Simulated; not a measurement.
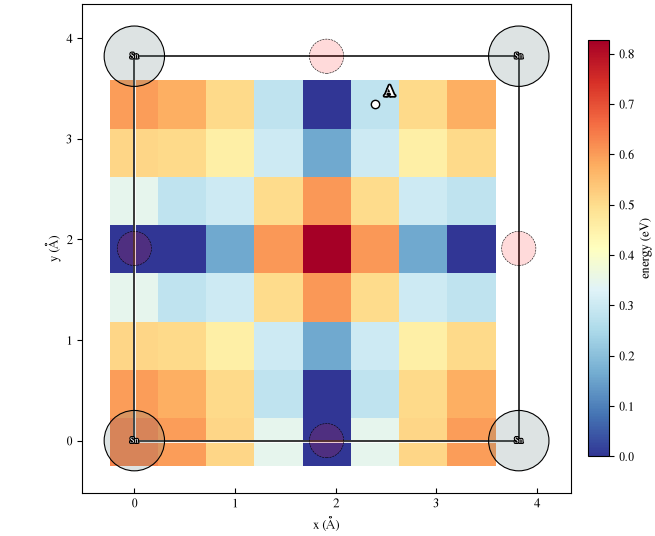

N on a two-dimensional sheet of SnO (4 atoms of substrate and one adsorbate in a 1 × 1 cell). N is moved over the surface cell; relaxed at each place: the height of the adsorbate's atoms; substrate rigid; the origin of the map has the adsorbate above Sn4. Places are given modulo a cell vector. The map is drawn in real space over the plane of the surface. Grid: 8 × 8 points; 15 points were computed and 49 follow by symmetry. All energies are given in eV relative to the lowest grid point. The magnetic moment jumps between some neighbouring points. With one adsorbate in each 1 × 1 cell, its nearest image is 3.8 Å away, so neighbouring adsorbates interact. Method: DFT PBE+D3(BJ), scalar-relativistic, plane waves, PAW. Settings: cutoff 420 eV, k-mesh 7×7×1, gaussian smearing 0.05 eV, spin-polarised.

Drawn: one coloured cell a grid point, labelled circles for the atoms of the top layer and small ones for the second layer, the outline of one cell of the plane, the point A.

> Which way does the force act at A, and how strong is it?

A, at (5/8, 7/8) of the cell vectors, is not a stationary point. The computed force is 0.7 eV/Å in the plane, pointing left in the picture (components −0.70 and −0.08 eV/Å).

PAW datasets: the set soft_1.

Timing: a run of the calculation behind this (5 atoms in its input) needed 29 min of wall time on one thread of Intel Xeon Platinum 8175M (Skylake/Cascade Lake). Command: `dft run input.yaml --threads 1 --pin off --max-ram 3072MiB --backend cpu --events-out ev --progress --plain --runs-dir out`. The host was shared, so the time is rough. The program was a development build.
